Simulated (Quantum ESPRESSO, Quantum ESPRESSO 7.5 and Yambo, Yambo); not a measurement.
# CdSe (Cadmoselite): Bethe-Salpeter spectra with Yambo

Aim: follow the lowest exciton of CdSe (Cadmoselite) as the mesh is refined.

Program: Quantum ESPRESSO 7.5 and Yambo 5.3.0. Level of theory: PBE and many-body steps on it, plane waves. Results are calculated unless marked as measured.

The database entry behind the starting cell differs from later determinations by our own check (inner coordinate of an old entry), so it need not match the best structure at ambient conditions.

## (1) The structure

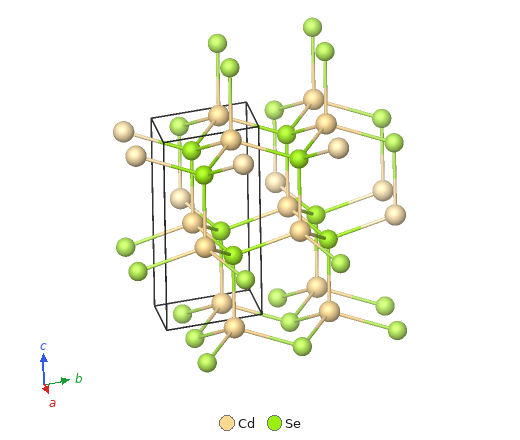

The cell as given, slightly off an axis (cadmium orange, selenium green). 2×2×1 cells are drawn. Some periodic images of atoms are drawn too.

The cell and positions come from the Crystallography Open Database and are kept as given unless a step says otherwise.

## (2) Empty states on the mesh, 3×3×2 mesh, 209 bands

This step: Quantum ESPRESSO 7.5; DFT, PBE, plane waves, norm-conserving pseudopotentials.

The sums over transitions need many empty states on a uniform mesh; this step solves for them.

The input, pw.in:

```
&control
  calculation = 'nscf'
  prefix = 'x'
  outdir = 'o'
  pseudo_dir = 'pseudo'
/
&system
  ibrav = 0
  nat = 4
  ntyp = 2
  ecutwfc = 104.0
  nbnd = 209
  force_symmorphic = .true.
/
&electrons
  conv_thr = 1e-9
  electron_maxstep = 80
  diago_full_acc = .true.
  diago_thr_init = 5e-6
/
ATOMIC_SPECIES
  Cd 112.41 Cd.upf
  Se 78.971 Se.upf
CELL_PARAMETERS angstrom
  4.3000000000 -0.0000000000 0.0000000000
  -2.1500000000 3.7239092363 0.0000000000
  0.0000000000 0.0000000000 7.0200000000
ATOMIC_POSITIONS crystal
  Cd 0.3333333333 0.6666666667 0.0000000000
  Cd 0.6666666667 0.3333333333 0.5000000000
  Se 0.3333333333 0.6666666667 0.3850000000
  Se 0.6666666667 0.3333333333 0.8850000000
K_POINTS automatic
  3 3 2 0 0 0
```

Launch:

```console
$ OMP_NUM_THREADS=1 mpirun -n 8 pw.x -nk 4 -in pw.in > pw.out
```

The program printed:

```text
Program PWSCF v.7.5 starts

     This program is part of the open-source Quantum ESPRESSO suite
     for quantum simulation of materials; please cite
         "P. Giannozzi et al., J. Phys.:Condens. Matter 21 395502 (2009);
         "P. Giannozzi et al., J. Phys.:Condens. Matter 29 465901 (2017);
         "P. Giannozzi et al., J. Chem. Phys. 152 154105 (2020);
     in publications or presentations arising from this work. More details at

     Atomic positions and unit cell read from directory:
     o/x.save/

     Message from routine setup:
[...]
-198.9189-198.9189-138.3998-138.3998-138.3998-138.3998-138.3898-138.3898
[...]
29.4740  30.1992  30.2950  30.9267  31.7287  32.2547  32.8525  32.8990
     [... 15 further rows ...]
    74.9697  75.0777  75.1005  75.3662  75.8376  76.2510  76.5876  76.7828
    77.6605

          k = 0.0000 0.3849-0.3063 ( 13604 PWs)   bands (ev):

     [... further k-points ...]

     highest occupied, lowest unoccupied level (ev):     8.0927    8.7964

     XML data file, pseudopotentials, collected wavefunctions

=------------------------------------------------------------------------------=
   JOB DONE.
=------------------------------------------------------------------------------=
```

It took 30 s on 8 MPI ranks of AMD EPYC 7R43, shared host; peak memory 1.5 GiB.

Numbers from this step:

| Quantity | Value |
| --- | --- |
| gap | 0.7038 eV |
| k of the valence top | 0, 0, 0 |
| k of the conduction bottom | 0, 0, 0 |
| least direct gap | 0.7038 eV |
| k points computed | 6 |
| lowest point of the top converged band, above the valence top | 68.0740 eV |

On this mesh the gap is 0.704 eV.

The density comes from a self-consistent run that is not shown.

## (3) Conversion and set-up

This step: Yambo 5.3.0; conversion and set-up on PBE, plane waves, norm-conserving pseudopotentials.

The states are converted to the many-body program's format and the q mesh is built.

Launch:

```console
$ (cd o/x.save; p2y > p2y.log; mv SAVE ../..); yambo > setup.log
```

The program printed:

```text
 Yambo, version 5.3.0

 [02] CORE Variables Setup
 =========================

  [02.01] Unit cells
  ==================

  Cell kind             :  HCP
  Atoms in the cell     :  Cd  Se
  number of Cd atoms    :  2
  number of Se atoms    :  2

  List of atomic masses
  Mass of Cd    :  112.4100
  Mass of Se    :  78.97100

  List of atomic coordinates    : [cc]
  Cd1       : -0.40629E-09   4.6914       0.0000      order 1
  Cd2       :  4.062911  2.345723  6.632939  order 2
  Se1       : -0.40629E-09   4.6914       5.1074      order 3
[...]
IBZ Q-points                                      :   6
 BZ  Q-points                                      :  18

 K/Q-points units:
 rlu = crystal or reduced units; cc = cartesian coordinates; iku = interal k-units

 Q [1]          [rlu]:  0.000000  0.000000  0.000000
 Q [2]          [rlu]:  0.000000  0.000000 -0.500000
 Q [3]          [rlu]: -0.12136E-16  0.33333       0.0000
 Q [4]          [rlu]: -0.12136E-16  0.33333     -0.50000
 Q [5]          [rlu]:  0.333333  0.333333  0.000000
 Q [6]          [rlu]:  0.333333  0.333333 -0.500000

  [03.01] X indexes
  =================

   [03.01.01] Sigma indexes
   ========================

 [06] Game Over & Game summary
```

## (4) Screening and self-energy, 3×3×2 mesh, 209 bands, screening to 129.3 eV

G0W0 replaces the xc potential by the self-energy, built once from these orbitals. Only a window of levels is corrected, while the sums run over the empty bands that the input names.

This step: G0W0 on PBE, plane waves, norm-conserving pseudopotentials.

The input, gw1.in:

```
HF_and_locXC
gw0
dyson
ppa
em1d
rim_cut
RandQpts= 1000000
RandGvec= 1 RL
EXXRLvcs= 104 Ry
VXCRLvcs= 416 Ry
Chimod= "HARTREE"
% BndsRnXp
 1 | 209 |
%
NGsBlkXp= 9.5 Ry
% LongDrXp
 1 | 1 | 1 |
%
% GbndRnge
 1 | 209 |
%
DysSolver= "n"
ExtendOut
PPAPntXp= 27.21138 eV
% QPkrange
 1 | 1 | 43 | 46 |
%
```

Launch:

```console
$ OMP_NUM_THREADS=1 mpirun -n 8 yambo -F gw1.in -J gw1 -C gw1 > gw1.log
```

The program printed:

```text
 Yambo, version 5.3.0

 [02] CORE Variables Setup
 =========================

  [... cell, symmetries and grids as in the set-up ...]

  [02.05] Energies & Occupations
  ==============================

  [X] === General ===
  [X] Electronic Temperature                        :  0.000000  0.000000 [eV K]
  [X] Bosonic    Temperature                        :  0.000000  0.000000 [eV K]
  [X] Finite Temperature mode                       : no
  [X] El. density                                   :  0.78285E+24 [cm-3]
[...]
Sx RL components                                 :  13597

   QP @ state[ 1 ] K range                          :  1  1
   QP @ state[ 1 ] b range                          :   43   46
   GF energies kind                                 : Perdew, Burke & Ernzerhof(X)+Perdew, Burke & Ernzerhof(C)
   GF WF`s kind                                     : Perdew, Burke & Ernzerhof(X)+Perdew, Burke & Ernzerhof(C)
   Xs energies kind                                 : Perdew, Burke & Ernzerhof(X)+Perdew, Burke & Ernzerhof(C)
   Xs WF`s kind                                     : Perdew, Burke & Ernzerhof(X)+Perdew, Burke & Ernzerhof(C)

 [11] Game Over & Game summary
```

This step gave:

```
G0W0 gap on the points computed              : 1.285 eV
starting gap on the mesh                     : 0.7038 eV
k of the valence top                         : 0, 0, 0
k of the conduction bottom                   : 0, 0, 0
least direct G0W0 gap on the computed points : 1.285 eV
```

The gap on the mesh goes from 0.70 eV to 1.28 eV, a correction of +0.58 eV.

The gap opens by 0.581 eV; the next steps shift the empty bands rigidly by 0.581 eV. The exciton steps add spin-orbit coupling, which this shift does not hold.

## (5) Empty states on the mesh, 3×3×2 mesh, 140 bands

This step: Quantum ESPRESSO 7.5; DFT, PBE with spin-orbit coupling, plane waves, norm-conserving pseudopotentials.

Edit pw.in of step 2 so:

```diff
@@ -11,4 +11,6 @@
   ecutwfc = 104.0
-  nbnd = 209
+  nbnd = 140
   force_symmorphic = .true.
+  noncolin = .true.
+  lspinorb = .true.
 /
```

Launch:

```console
$ OMP_NUM_THREADS=1 mpirun -n 8 pw.x -nk 4 -in pw.in > pw.out
```

The program printed:

```text
[banner, memory and clock lines left out]
Program PWSCF v.7.5 starts

     Atomic positions and unit cell read from directory:
     o/x.save/

     Message from routine setup:
     using ibrav=0 with symmetry is DISCOURAGED, use correct ibrav instead

     bravais-lattice index     =            0
     lattice parameter (alat)  =       8.1258  a.u.
     unit-cell volume          =     758.5798 (a.u.)^3
     number of atoms/cell      =            4
     number of atomic types    =            2
     number of electrons       =        88.00
[...]
k = 0.0000 0.3849 0.0000 ( 13583 PWs)   bands (ev):

  -198.8304-198.8304-198.8304-198.8304-142.3032-142.3032-142.3032-142.3032
  -136.4349-136.4349-136.4349-136.4349-136.4282-136.4282-136.4282-136.4282
[...]
0.8219   0.8288   1.0740   1.2130   4.0792   4.1931   5.0220   5.0271
     [... 6 further rows ...]
    24.5119  24.5604  24.6328  24.6468  25.0360  25.0361  25.5844  25.6133
    26.5893  26.6108  28.4036  28.5529

          k = 0.0000 0.3849-0.3063 ( 13604 PWs)   bands (ev):

     [... further k-points ...]

     highest occupied, lowest unoccupied level (ev):     8.2179    8.8060

     XML data file, pseudopotentials, collected wavefunctions
```

Run time: 23 s. Hardware: 8 MPI ranks; peak memory 1.9 GiB.

This step gave:

```yaml
gap: 0.5880 eV
k_of_the_valence_top: 0, 0, 0
k_of_the_conduction_bottom: 0, 0, 0
least_direct_gap: 0.5880 eV
k_points_computed: 6
lowest_point_of_the_top_converged_band_above_the_valence_top: 18.11 eV
```

On this mesh the gap is 0.588 eV.

The density comes from a self-consistent run that is not shown, made with spin-orbit coupling and fully relativistic files.

## (6) Conversion and set-up

This step: Yambo 5.3.0; conversion and set-up on PBE with spin-orbit coupling, plane waves, norm-conserving pseudopotentials.

Launch:

```console
$ (cd o/x.save; p2y > p2y.log; mv SAVE ../..); yambo > setup.log
```

The program printed:

```text
 Yambo, version 5.3.0

 [02] CORE Variables Setup
 =========================

  [02.01] Unit cells
  ==================

  Cell kind             :  HCP
  Atoms in the cell     :  Cd  Se
  number of Cd atoms    :  2
  number of Se atoms    :  2

  List of atomic masses
  Mass of Cd    :  112.4100
  Mass of Se    :  78.97100

  List of atomic coordinates    : [cc]
  Cd1       : -0.40629E-09   4.6914       0.0000      order 1
  Cd2       :  4.062911  2.345723  6.632939  order 2
  Se1       : -0.40629E-09   4.6914       5.1074      order 3
[...]
IBZ Q-points                                      :   6
 BZ  Q-points                                      :  18

 K/Q-points units:
 rlu = crystal or reduced units; cc = cartesian coordinates; iku = interal k-units

 Q [1]          [rlu]:  0.000000  0.000000  0.000000
 Q [2]          [rlu]:  0.000000  0.000000 -0.500000
 Q [3]          [rlu]: -0.12136E-16  0.33333       0.0000
 Q [4]          [rlu]: -0.12136E-16  0.33333     -0.50000
 Q [5]          [rlu]:  0.333333  0.333333  0.000000
 Q [6]          [rlu]:  0.333333  0.333333 -0.500000

  [03.01] X indexes
  =================

   [03.01.01] Sigma indexes
   ========================

 [06] Game Over & Game summary
```

[end of part 1 of 3]

[Paths, hosts, dates, memory and timing lines, banners, echoed tables and standing remarks are left out of the program output.]

[Logs are printed without paths, hosts, clocks, repeated set-up lines and the standing remarks that a program may print on its own settings, such as how far it seeks lower states.]

[Runs of the session that timed out or met a known fault of the program may be left out.]

[Hosts, paths, dates, database ids (printed as entryN), source tags and the programs' standing remarks are cut or masked in the printed files.]
